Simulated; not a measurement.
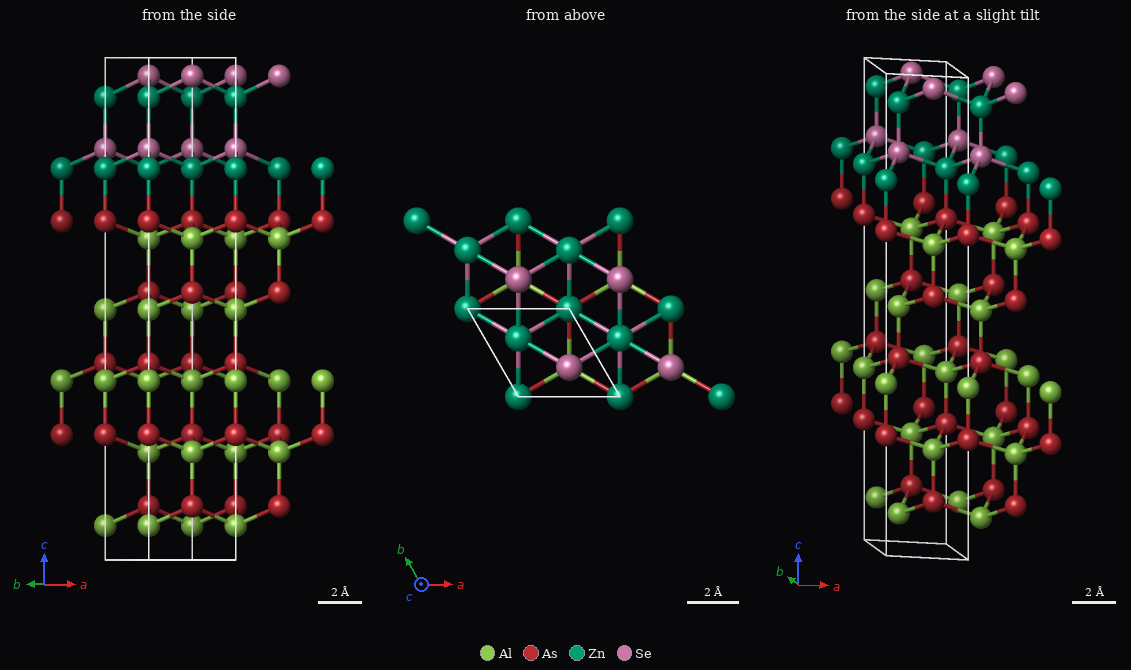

A ball-and-stick picture of a periodic stack of two materials, seen from the side, from above and from the side at a slight tilt; the box is the simulation cell in a reduced setting, and 2×2 cells are drawn in the plane (a layer on the cell's face shows at both ends).

Name the layers and the planes on which they meet.

AlAs (1 1 1) (F-43m, 10 atoms) and ZnSe (1 1 1) (F-43m, 4 atoms).

Give the in-plane cell and the period of the stack.

The in-plane vectors are 4.05 and 4.05 Å long, those of AlAs, to which ZnSe is strained; the stack repeats after 23.4 Å.

The atoms and the stacking vector were relaxed with the program, DFT PBE, scalar-relativistic, plane waves, PAW, the in-plane cell held. The two parents, named as they started, are listed structures, not always the stable forms, and thin layers can change their stacking on relaxation.

The PBE cell relaxation behind this (14 atoms in its input) took 4.8 min on 4 threads of Arm Neoverse V2, with a peak memory of 1.2 GiB. The host was shared, so the time is rough. The program was a development build.
